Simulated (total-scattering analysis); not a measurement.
# The surroundings of an atom in glassy 63SiO₂–13GeO₂–24Nd₂O₃ (mol %)

The sample is glassy 63SiO₂–13GeO₂–24Nd₂O₃ (mol %) at 300 K, 601 atoms in a periodic box. The method: classical molecular dynamics, Morse and Coulomb pair potential with partial charges (Pedone, Malavasi, Menziani, Cormack and Segre, J. Phys. Chem. B 110, 11780 (2006)). The density is 4.70 g/cm³, the mean pressure 3.0 GPa. All curves are averages over 8.0 ps. How it was made: 601 atoms placed at random at 4.16 g/cm³, melted at 3500 K for 8 ps, cooled at 200 K/ps. So fast a quench leaves no time for crystals.

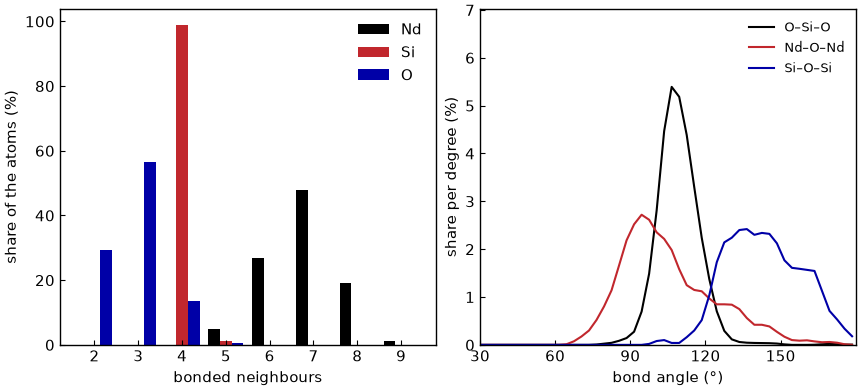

Two atoms count as bonded up to 2.04 Å for Si–O, 2.24 Å for Ge–O and 3.18 Å for Nd–O, each the first minimum of its pair function. Ge has no bars, having too few atoms. 48 % of the Nd atoms have seven neighbours (6.85 on average). Nearly all Si atoms have four neighbours. 56 % of the O atoms have three neighbours (2.86 on average). The O–Si–O angle is most often about 107°, near the 109.5° in a regular tetrahedron. The Nd–O–Nd angle is most often about 95°. The Si–O–Si angle is most common between 128° and 148°. By bridging oxygens the silicon atoms divide into 15 % Q¹, 30 % Q², 42 % Q³ and 12 % Q⁴, the groups that ²⁹Si NMR tells apart.

Values given without a source come from calculations.

Measured cost: 45 s on 1 thread of Arm Neoverse V2, shared host (LAMMPS, dynamics of 19607 steps in all, Nd82Si109Ge23O387, 601 atoms).
